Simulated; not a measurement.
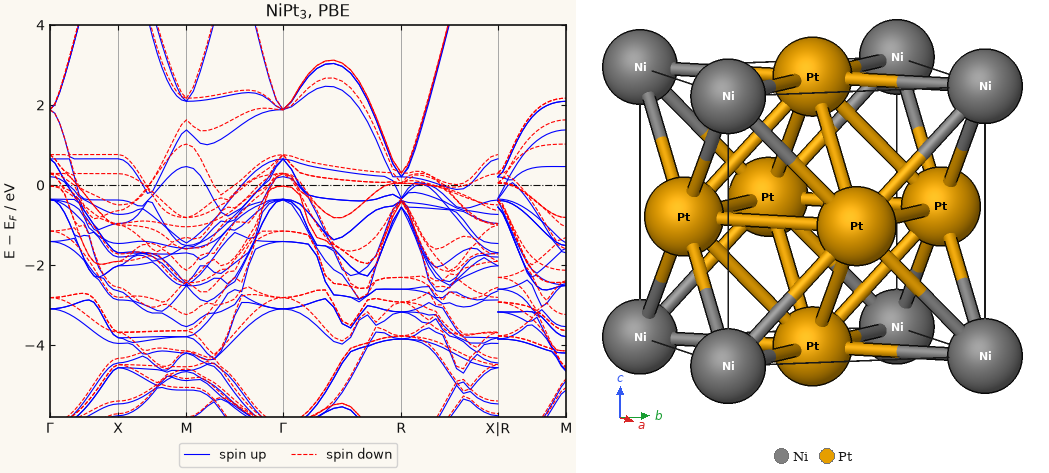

Band structure, beside the structure. Energies are counted from the Fermi level.

System: NiPt$_{3}$, space group Pm-3m (No. 221), 4 atoms in the cell.

```cif
data_structure
_symmetry_space_group_name_H-M 'P 1'
_symmetry_Int_Tables_number 1
_cell_length_a 3.8771
_cell_length_b 3.8771
_cell_length_c 3.8771
_cell_angle_alpha 90.000
_cell_angle_beta 90.000
_cell_angle_gamma 90.000
_cell_volume 58.28
loop_
_atom_site_label
_atom_site_type_symbol
_atom_site_fract_x
_atom_site_fract_y
_atom_site_fract_z
_atom_site_occupancy
Ni1 Ni 0.00000 0.00000 0.00000 1
Pt1 Pt 0.00000 0.50000 0.50000 1
Pt2 Pt 0.50000 0.00000 0.50000 1
Pt3 Pt 0.50000 0.50000 0.00000 1
```

Computed with an electronic-structure code: DFT PBE, scalar-relativistic, plane waves, PAW, spin-polarised, 12×12×12 k mesh, 420 eV cutoff, Gaussian smearing of 0.1 eV.

Question: Does this material conduct, going by its bands?

Answer: A metal: bands cross the Fermi level along this path.

Question: On which lines of the path do bands cross the Fermi level?

Answer: Bands cross the Fermi level on every line of the path.

Spin-orbit coupling is left out, which matters for Pt.

The run behind this (4 atoms in its input, 2 SCF iterations) needed 2 min of wall time on one thread of Intel Xeon Platinum 8259CL (Skylake/Cascade Lake), with a peak memory of 0.6 GiB. The host was shared, so the time is rough. The program was a development build.
